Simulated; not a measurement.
Run report: EuAl₃Ag₂, single-point calculation

EuAl₃Ag₂ (P6/mmm, 6 atoms in the cell), computed with DFT PBEsol, scalar-relativistic, plane waves, PAW, spin-polarised.

The structure derives from a Materials Project entry. Figures and captions count atoms from 1; the log counts them from 0 in places.

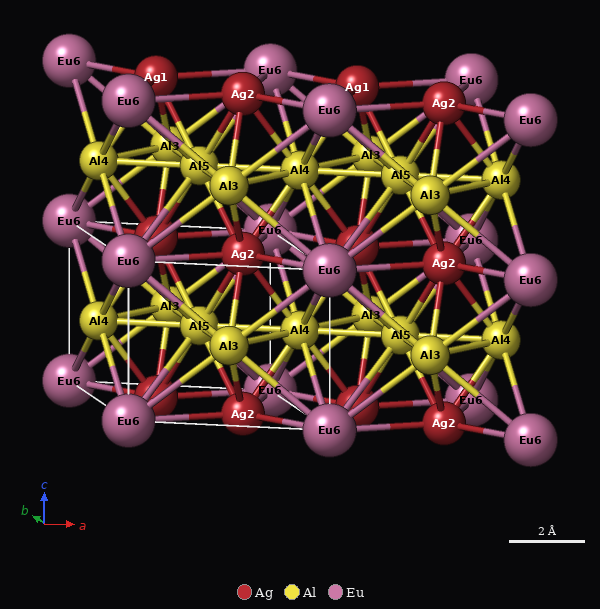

*The structure as given in the input (ball-and-stick view of the cell of the calculation, repeated 2 × 1 × 2, seen slightly off an axis; atoms are numbered from 1 in the order of the input). An atom can appear more than once, as a periodic image.*

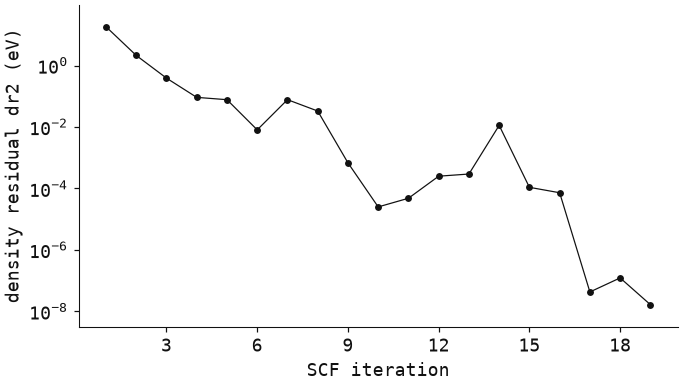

*Convergence of the self-consistent field: density residual dr2 against the SCF iteration.*

The residual falls unevenly and jumps up by a factor of two or more 4 times on the way down.

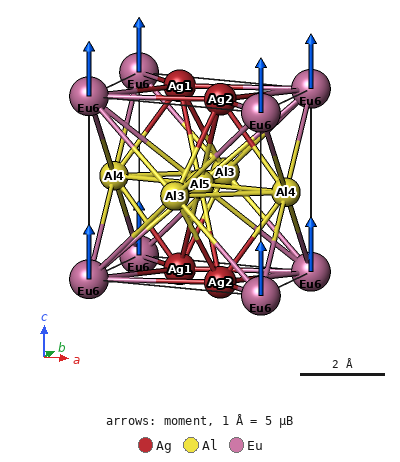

*Magnetic moments of the sites as blue arrows (ball-and-stick view of the cell of the calculation, seen slightly off an axis; atoms are numbered from 1 in the order of the input); small moments hardly show. The run is collinear, so the axis drawn is arbitrary.*

Site moments: Eu6 (6.73 μB). They are counted near the atoms and needn't add up to the moment of the cell.

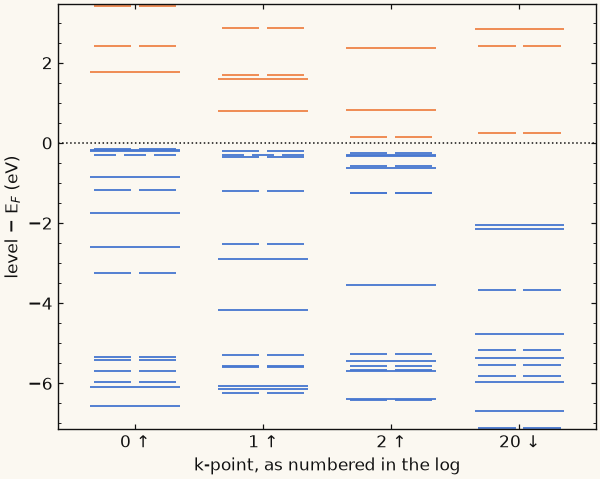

*Kohn–Sham levels near the Fermi level (dotted) at the few k-points that the log prints; levels within 0.02 eV of each other stand side by side.*

The system is metallic on the full mesh.

These pictures come from the run below.

Input file:
```yaml
crystal:
  lattice:
    - [5.58010151, 0.0, 0.0]
    - [-2.79005076, 4.83250967, 0.0]
    - [0.0, 0.0, 4.41005345]
  atoms:
    - { symbol: Ag, position: [0.3333333333, 0.6666666667, 0.0] }
    - { symbol: Ag, position: [0.6666666667, 0.3333333333, 0.0] }
    - { symbol: Al, position: [0.5, 0.0, 0.5] }
    - { symbol: Al, position: [0.0, 0.5, 0.5] }
    - { symbol: Al, position: [0.5, 0.5, 0.5] }
    - { symbol: Eu, position: [0.0, 0.0, 0.0], spin: 7.0 }
basis:
  ecutwfc: 420
kpoints:
  mp_grid: { grid: [6, 6, 4] }
hamiltonian:
  xc: pbesol
scf:
  occupations: { method: gaussian, width: 0.1 }
  lower_state_search: "off"
output:
  forces: true
  stress: true
  eigenvalues: true
  populations: true
  hubbard: { sites: [{ species: Eu, l: f }] }
magnetization:
  spin_polarized: true
```

Launched with:
```bash
dft run input.yaml --threads 8 --pin off --max-ram 14336MiB --backend cpu --events-out ev --progress --plain --runs-dir out
```

Log:
```
Eu: projections on atomic orbitals take those of the free atom [Kr 4d10] 4f7 5s2 5p6 5d0 6s2, of charge +0.00 (hamiltonian.pseudopotentials.projection_atoms); the dataset's partial waves leave at most 1.0e-3 of an orbital's norm unspanned inside its sphere
Engine: dft, aarch64-unknown-linux-gnu
Pseudopotentials: kind: paw
Pseudopotential: Ag, paw, valence charge 19, recommended cutoff 420 eV (normal), Ag.paw
Pseudopotential: Al, paw, valence charge 3, recommended cutoff 420 eV (normal), Al.paw
Pseudopotential: Eu, paw, valence charge 17, recommended cutoff 420 eV (normal), Eu.paw
Functional definition: PBEsol
  exchange = pbesol_x
  correlation = pbesol_c
Crystal: 6 atoms, lattice volume = 118.921 Å³
Basis set: ecut = 420 eV, 2319 PW (Γ), exchange–correlation on 80×80×60 points (8 copies of the dense FFT grid, shifted against one another)
Bands: 43, of which v1, the nominal top of the filled ones, is band 32 counted from 1 (31 counted from 0)
Symmetry: 24 space group operations
Space group: P6/mmm (ITA 191), of the structure as read, at distance tolerance 4.9e-5 Å
Magnetic group: BNS 191.233 (UNI 1463), of the structure as read, at distance tolerance 4.9e-5 Å
k-points: 21 of 144
Non-local potential: Ag, projectors of the file, l = 0: 3, l = 1: 2, l = 2: 2, l = 3: 1
Non-local potential: Al, projectors of the file, l = 0: 2, l = 1: 2, l = 2: 1
Non-local potential: Eu, projectors of the file, l = 0: 3, l = 1: 2, l = 2: 2, l = 3: 3
PAW form: soft (Blöchl's): semilocal exchange-correlation on the pseudo side does not see the compensation charge
PAW frozen core: Ag, regenerated for the run's functional, and the local potential with it (the file was generated under x = pbe(κ = 0.804, μ = 0.2195149727645171), c = pbe(β = 0.06672455060314922))
PAW frozen core: Al, regenerated for the run's functional, and the local potential with it (the file was generated under x = pbe(κ = 0.804, μ = 0.2195149727645171), c = pbe(β = 0.06672455060314922))
PAW frozen core: Eu, regenerated for the run's functional, and the local potential with it (the file was generated under x = pbe(κ = 0.804, μ = 0.2195149727645171), c = pbe(β = 0.06672455060314922))
PAW one-centre angular grid: Ag, 590 points (default); XC on 64 Gauss nodes
PAW one-centre angular grid: Al, 110 points (default); XC on 64 Gauss nodes
PAW one-centre angular grid: Eu, 590 points (default); XC on 64 Gauss nodes
Initial density: superposition of atomic densities (chi_scale 0.1, normalization cell)
Starting moments: Σ|m| = 7 μB on 1 of 6 sites
Initial wavefunctions: pseudopotential atomic-orbital guess
Functional: x = pbesol(κ = 0.804, μ = 0.12345679012345678), c = pbesol(β = 0.046)
SCF iter   1: F=—  HF=-25285.617824 eV  |F-HF|=—  |Δ(HF+E_count)|=         —  Δρ=1.93e-1 (↑1.93e-1 ↓1.47e-1)  dr2=1.83e1  dr2_m=2.89e1  M=7.418 μB ∫|m|=7.615 μB  β_m=1.00  ethr=3.10e-3  ⟨swp⟩=7.0  Hψ=7150  notcnv=0
preconditioner: auto → Kerker (q_TF=auto, 2.461 Å⁻¹)  [metal: Δε(μ)=0.083 eV  Ē_g=7.696 eV  σ=0.100 eV  W_gap=0.43  n_scr=26 (ndim 8)  ℏωp=23.1 eV  f_vac=0.000  D(μ)=1.38/eV (n_scr^D=8)]
spin=Collinear: Kerker preconditioning applied to the charge; magnetization (m = ρ↑ − ρ↓) channel mixes plain (no charge-response kernel on spin).
SCF iter   2: F=—  HF=-25276.275713 eV  |F-HF|=—  |Δ(HF+E_count)|=    9.34e0  Δρ=2.65e-2 (↑2.65e-2 ↓2.34e-2)  dr2=2.13e0  dr2_m=3.46e-1  M=7.118 μB ∫|m|=7.234 μB  β_m=1.00  ethr=3.10e-3  ⟨swp⟩=3.1  Hψ=4556  notcnv=0  defer=93
SCF iter   3: F=—  HF=-25279.741386 eV  |F-HF|=—  |Δ(HF+E_count)|=    3.47e0  Δρ=9.66e-3 (↑9.66e-3 ↓8.93e-3)  dr2=3.89e-1  dr2_m=5.90e-3  M=7.048 μB ∫|m|=7.125 μB  β_m=0.30  ethr=3.10e-3  ⟨swp⟩=2.5  Hψ=3397  notcnv=0  defer=90
SCF iter   4: F=—  HF=-25282.154172 eV  |F-HF|=—  |Δ(HF+E_count)|=    2.41e0  Δρ=9.38e-3 (↑9.38e-3 ↓6.93e-3)  dr2=9.21e-2  dr2_m=3.95e-2  M=6.961 μB ∫|m|=7.012 μB  β_m=0.30  ethr=6.08e-4  ⟨swp⟩=2.8  Hψ=3380  notcnv=0  defer=91
SCF iter   5: F=—  HF=-25283.474984 eV  |F-HF|=—  |Δ(HF+E_count)|=    1.32e0  Δρ=5.08e-3 (↑4.43e-3 ↓5.08e-3)  dr2=7.74e-2  dr2_m=6.05e-3  M=7.036 μB ∫|m|=7.086 μB  β_m=1.00  ethr=1.44e-4  ⟨swp⟩=2.2  Hψ=3834  notcnv=0  defer=91
SCF iter   6: F=—  HF=-25284.199655 eV  |F-HF|=—  |Δ(HF+E_count)|=   7.25e-1  Δρ=3.49e-3 (↑3.49e-3 ↓2.13e-3)  dr2=8.07e-3  dr2_m=7.20e-3  M=6.955 μB ∫|m|=6.991 μB  β_m=0.30  ethr=1.21e-4  ⟨swp⟩=2.7  Hψ=3209  notcnv=0  defer=91
SCF iter   7: F=—  HF=-25284.468315 eV  |F-HF|=—  |Δ(HF+E_count)|=   2.69e-1  Δρ=8.92e-3 (↑8.92e-3 ↓1.70e-3)  dr2=7.75e-2  dr2_m=2.87e-2  M=6.890 μB ∫|m|=6.923 μB  β_m=0.30  ethr=1.26e-5  ⟨swp⟩=2.5  Hψ=3084  notcnv=0  defer=91
SCF iter   8: F=—  HF=-25284.581939 eV  |F-HF|=—  |Δ(HF+E_count)|=   1.14e-1  Δρ=4.64e-3 (↑4.64e-3 ↓1.27e-3)  dr2=3.31e-2  dr2_m=4.47e-3  M=7.006 μB ∫|m|=7.042 μB  β_m=1.00  ethr=1.26e-5  ⟨swp⟩=2.4  Hψ=3131  notcnv=0  defer=98
SCF iter   9: F=—  HF=-25284.644950 eV  |F-HF|=—  |Δ(HF+E_count)|=   6.30e-2  Δρ=1.14e-3 (↑1.14e-3 ↓6.97e-4)  dr2=6.82e-4  dr2_m=8.70e-4  M=6.961 μB ∫|m|=6.993 μB  β_m=0.30  ethr=1.26e-5  ⟨swp⟩=2.5  Hψ=3254  notcnv=0  defer=98
SCF iter  10: F=—  HF=-25284.669640 eV  |F-HF|=—  |Δ(HF+E_count)|=   2.47e-2  Δρ=5.31e-4 (↑5.31e-4 ↓5.15e-4)  dr2=2.51e-5  dr2_m=2.96e-4  M=6.968 μB ∫|m|=7.000 μB  β_m=1.00  ethr=1.07e-6  ⟨swp⟩=2.1  Hψ=2923  notcnv=0  defer=99
SCF iter  11: F=—  HF=-25284.683101 eV  |F-HF|=—  |Δ(HF+E_count)|=   1.35e-2  Δρ=2.64e-4 (↑2.64e-4 ↓8.82e-5)  dr2=4.80e-5  dr2_m=2.97e-5  M=6.969 μB ∫|m|=7.000 μB  β_m=0.30  ethr=3.92e-8  ⟨swp⟩=3.0  Hψ=3186  notcnv=0  defer=96
SCF iter  12: F=—  HF=-25284.689014 eV  |F-HF|=—  |Δ(HF+E_count)|=   5.91e-3  Δρ=3.74e-4 (↑3.74e-4 ↓1.26e-4)  dr2=2.51e-4  dr2_m=3.08e-5  M=6.975 μB ∫|m|=7.006 μB  β_m=0.30  ethr=3.92e-8  ⟨swp⟩=2.8  Hψ=2811  notcnv=0  defer=99
Mixer restart at iter 12: flushing history
spin-set hold released at iteration 12 (settled: charge residual and site-moment steps within their bounds): the magnetisation degrees of freedom join the quasi-Newton model from the next iteration; the mixer history was flushed
SCF iter  13: F=—  HF=-25284.692006 eV  |F-HF|=—  |Δ(HF+E_count)|=   2.99e-3  Δρ=6.12e-4 (↑6.12e-4 ↓1.33e-4)  dr2=2.95e-4  dr2_m=1.46e-4  M=6.967 μB ∫|m|=6.997 μB  β_m=0.45  ethr=3.92e-8  ⟨swp⟩=2.5  Hψ=2880  notcnv=0  defer=99
SCF iter  14: F=—  HF=-25284.695481 eV  |F-HF|=—  |Δ(HF+E_count)|=   3.48e-3  Δρ=2.96e-3 (↑2.96e-3 ↓1.98e-4)  dr2=1.13e-2  dr2_m=2.25e-3  M=6.996 μB ∫|m|=7.028 μB  β_m=0.19  ethr=3.92e-8  ⟨swp⟩=3.0  Hψ=3462  notcnv=0  defer=99  recentre
SCF iter  15: F=—  HF=-25284.694438 eV  |F-HF|=—  |Δ(HF+E_count)|=   1.04e-3  Δρ=4.05e-4 (↑4.05e-4 ↓1.15e-4)  dr2=1.09e-4  dr2_m=7.18e-5  M=6.969 μB ∫|m|=6.999 μB  β_m=0.48  ethr=3.92e-8  ⟨swp⟩=2.7  Hψ=3276  notcnv=0  defer=99
SCF iter  16: F=—  HF=-25284.695026 eV  |F-HF|=—  |Δ(HF+E_count)|=   5.88e-4  Δρ=2.80e-4 (↑2.80e-4 ↓4.36e-5)  dr2=7.26e-5  dr2_m=2.77e-5  M=6.969 μB ∫|m|=6.999 μB  β_m=0.74  ethr=3.92e-8  ⟨swp⟩=2.0  Hψ=2772  notcnv=0  defer=99
SCF iter  17: F=—  HF=-25284.695022 eV  |F-HF|=—  |Δ(HF+E_count)|=   4.34e-6  Δρ=3.64e-6 (↑3.52e-6 ↓3.64e-6)  dr2=4.29e-8  dr2_m=8.49e-9  M=6.971 μB ∫|m|=7.002 μB  β_m=0.73  ethr=3.92e-8  ⟨swp⟩=2.0  Hψ=1942  notcnv=0  defer=99
SCF iter  18: F=—  HF=-25284.695022 eV  |F-HF|=—  |Δ(HF+E_count)|=   4.36e-8  Δρ=1.00e-5 (↑1.00e-5 ↓2.43e-6)  dr2=1.23e-7  dr2_m=2.48e-8  M=6.971 μB ∫|m|=7.002 μB  β_m=0.73  ethr=6.71e-11  ⟨swp⟩=2.2  Hψ=2743  notcnv=0  defer=99
SCF iter  19: F=-25284.695022 eV  HF=-25284.695022 eV  |F-HF|=1.47e-8  |Δ(HF+E_count)|=   3.26e-9  Δρ=2.59e-6 (↑2.59e-6 ↓1.35e-6)  dr2=1.66e-8  dr2_m=9.60e-10  M=6.971 μB ∫|m|=7.002 μB  ethr=6.71e-11  ⟨swp⟩=9.6  Hψ=7122  notcnv=0
SCF 1 converged in 19 iterations: F = -25284.695022 eV  dr2 = 1.66e-8
  greatest PAW one-centre occupation: 1.001 electrons in one spin orbital (limit 2), on the Ag atom at site 1 (counted from 0), in its partial waves of l = 0
SCF converged after 19 iterations
Magnetization: 6.9714 μB (35.4857 up, 28.5143 down)
Absolute magnetization: 7.0039 μB (∫|ρ↑−ρ↓|, with the PAW one-centre terms)
Spin contamination: 0.0500 ħ² per cell (⟨S²⟩ above its minimum at these occupations)
Per-site moments (μB) at R_I (Å): [(0.006505789634545486, 1.1264299719846298), (0.006505789634545407, 1.1264299719846298), (-0.0015587058386988695, 1.1264299719846298), (-0.0015587058386991978, 1.1264299719846298), (-0.0015587058386984233, 1.12642997198463), (6.725332325045802, 1.3289401583364369)]
Free energy (F): -25284.695022 eV
Harris-Foulkes:  -25284.695022 eV  (|F-HF|=1.47e-8)
Internal energy: -25284.680468 eV  (E = F + TS)
E sigma→0 (E₀):  -25284.687745 eV
Entropy (-TS):   -0.014554 eV (-2.426 meV/atom)
Fermi energy:    11.576096 eV
--- Per-component energies (eV) ---
  E_band       = -664.838789
  E_kinetic    = 1475.701089
  E_local      = -8820.940234  (includes V_loc(G=0)·N_el)
  E_nonlocal   = 660.279792
  E_hartree    = 3914.113827
  E_xc         = -663.837798
  E_vxc        = -761.711076  (∫ρ·V_xc dr)
  E_paw        = -15313.358451  (= ΣΔE_a)
  E_vpaw       = -1046.384713  (= ΣTr[D̂ρ^β])
  E_aug_tail   = 0.000575  (compensation charges beyond the density's cutoff)
  E_ewald      = -6537.928995
  E_core_change = 1.289726  (= ΣΔE_core)
  E_smearing   = -0.014554  (= −TS)
  E_closure    = 0.000000  (closes the sum)
  Σ components = -25284.695022   (vs F -25284.695022, Δ=0.00e0)
--- Forces (eV/Å), atoms counted from 1 ---
  atom   1  Ag    -0.00000000    -0.00000000     0.00000000
  atom   2  Ag     0.00000000     0.00000000     0.00000000
  atom   3  Al     0.00000000     0.00000000     0.00000000
  atom   4  Al     0.00000000     0.00000000     0.00000000
  atom   5  Al     0.00000000     0.00000000     0.00000000
  atom   6  Eu     0.00000000     0.00000000     0.00000000
  max |Σ_I F_I| component: 9.25e-18 eV/Å
--- Stress (GPa, compression-positive) ---
       -2.306888       0.000000       0.000000
       -0.000000      -2.306888       0.000000
        0.000000       0.000000      -3.925633
  P = ⅓ Tr σ = -2.8465 GPa (-28.465 kbar)
--- Band table (eV; the first three rows and the last of 42) ---
  k-point 0 ↑: bands = ["-81.4388", "-81.4372", "-44.9992", "-44.9965", "-44.8856", "-44.8856", "-44.8702", "-44.8702", "-29.6255", "-8.4080", "-8.4080", "-8.3205", "2.1176", "4.9996", "5.4852", "5.6159", "5.6159", "5.8817", "5.8817", "6.1545", "6.1545", "6.2386", "6.2386", "8.3334", "8.3334", "8.9838", "9.8182", "10.4089", "10.4089", "10.7313", "11.2648", "11.2825", "11.2825", "11.3654", "11.4082", "11.4339", "11.4339", "13.3532", "13.9897", "13.9897", "15.0030", "15.0030", "15.0858"]
  k-point 1 ↑: bands = ["-81.4387", "-81.4372", "-44.9994", "-44.9966", "-44.8856", "-44.8856", "-44.8702", "-44.8702", "-29.6245", "-8.4035", "-8.4035", "-8.3598", "2.6483", "5.3380", "5.3380", "5.4388", "5.5071", "5.9719", "5.9719", "6.0180", "6.0180", "6.2940", "6.2940", "7.3986", "8.6723", "9.0427", "9.0427", "10.3680", "10.3680", "11.2182", "11.2347", "11.2657", "11.2657", "11.2666", "11.3716", "11.3716", "12.3734", "13.1676", "13.2739", "13.2739", "14.4485", "14.4485", "15.3776"]
  k-point 2 ↑: bands = ["-81.4387", "-81.4372", "-44.9996", "-44.9967", "-44.8856", "-44.8856", "-44.8702", "-44.8702", "-29.6236", "-8.3990", "-8.3990", "-8.3985", "3.6327", "5.1518", "5.1518", "5.1942", "5.8740", "5.9181", "5.9181", "6.0063", "6.0063", "6.1305", "6.3164", "6.3164", "8.0231", "10.3138", "10.3138", "10.3362", "10.3362", "10.9597", "11.0074", "11.0074", "11.2450", "11.2684", "11.3210", "11.3210", "11.7112", "11.7112", "12.3843", "13.9511", "15.1876", "15.1876", "15.8263"]
  k-point 20 ↓: bands = ["-81.4368", "-81.4368", "-44.9957", "-44.9957", "-44.8864", "-44.8774", "-44.8774", "-44.8684", "-26.6092", "-6.1862", "-6.1862", "-6.1648", "4.4498", "4.4498", "4.8883", "5.6212", "5.7657", "5.7657", "6.0303", "6.0303", "6.1988", "6.4007", "6.4007", "6.7971", "7.9090", "7.9090", "9.4202", "9.5257", "11.8319", "11.8319", "14.0000", "14.0000", "14.4061", "15.6662", "15.6662", "15.7681", "15.7901", "15.8311", "15.8962", "15.8962", "16.8233", "17.0766", "17.0766"]
--- Löwdin populations: 6 sites ---
  site symbol       q [e]    m [muB]
     0     Ag     18.2870     0.0040
     1     Ag     18.2870     0.0040
     2     Al      3.3412    -0.0008
     3     Al      3.3412    -0.0008
     4     Al      3.3412    -0.0008
     5     Eu     17.1339     6.9504
  spilling = 0.004191 (of n_electrons = 64.000000)
--- Occupation matrices: 1 shell (Löwdin-built; ε = 2.00e-2, provisional) ---
  Eu5 f_4F: site group D6h (6/mmm)
  Eu5 f_4F up     Tr n = 6.7791  λ = 0.957 0.957 0.964 0.967 0.967 0.973 0.993  [7× z3 0.14 E1u(0.29)]
  Eu5 f_4F dn     Tr n = 0.0262  λ = 0.003 0.004 0.004 0.004 0.004 0.004 0.005  [7× z3 0.14 E1u(0.29)]
  Tr n, λ and their labels are of the run-group-symmetrised matrices; stabiliser: 24 of 48 elements of G0×{1,Θ} (closed), max defect 3.9e-15 at τ = 4.2e-3
```

File populations.tsv:
```
# site	symbol	l	j	q_up	q_dn
# orbitals = lowdin
# n_electrons = 64.000000
# spilling = 0.004191
# projection_atom_Eu: [Kr 4d10] 4f7 5s2 5p6 5d0 6s2
0	Ag	0_4S	-	0.983942	0.983774
0	Ag	0_5S	-	0.314592	0.312602
0	Ag	1_4P	-	2.995298	2.994874
0	Ag	2_4D	-	4.851692	4.850266
1	Ag	0_4S	-	0.983942	0.983774
1	Ag	0_5S	-	0.314592	0.312602
1	Ag	1_4P	-	2.995298	2.994874
1	Ag	2_4D	-	4.851692	4.850266
2	Al	0_3S	-	0.453161	0.461838
2	Al	1_3P	-	1.217083	1.209163
3	Al	0_3S	-	0.453161	0.461838
3	Al	1_3P	-	1.217083	1.209163
4	Al	0_3S	-	0.453161	0.461838
4	Al	1_3P	-	1.217083	1.209163
5	Eu	0_5S	-	0.971805	0.976484
5	Eu	0_6S	-	0.217666	0.193741
5	Eu	1_5P	-	2.993340	2.989150
5	Eu	2_5D	-	1.080309	0.906212
5	Eu	3_4F	-	6.779052	0.026189
```

Results in brief:

- outcome: converged
- space group (tolerance 0.01 Å): P6/mmm (191)
- electrons treated: 64
- free energy: −25284.6950 eV
- Fermi energy: 11.576 eV
- gap on the k-point mesh: none (metallic)
- net moment of the cell: 6.97 μB
- integrated absolute moment: 7.00 μB
- pressure: −2.85 GPa
- largest force (length of the vector): under 0.001 eV/Å
- hardware: 8 threads of Arm Neoverse V1, 24 GiB of memory available, shared host
- wall time: 4.4 s (CPU time 31 s)
- peak memory: 0.67 GiB

The electronic state found may not be the lowest one.
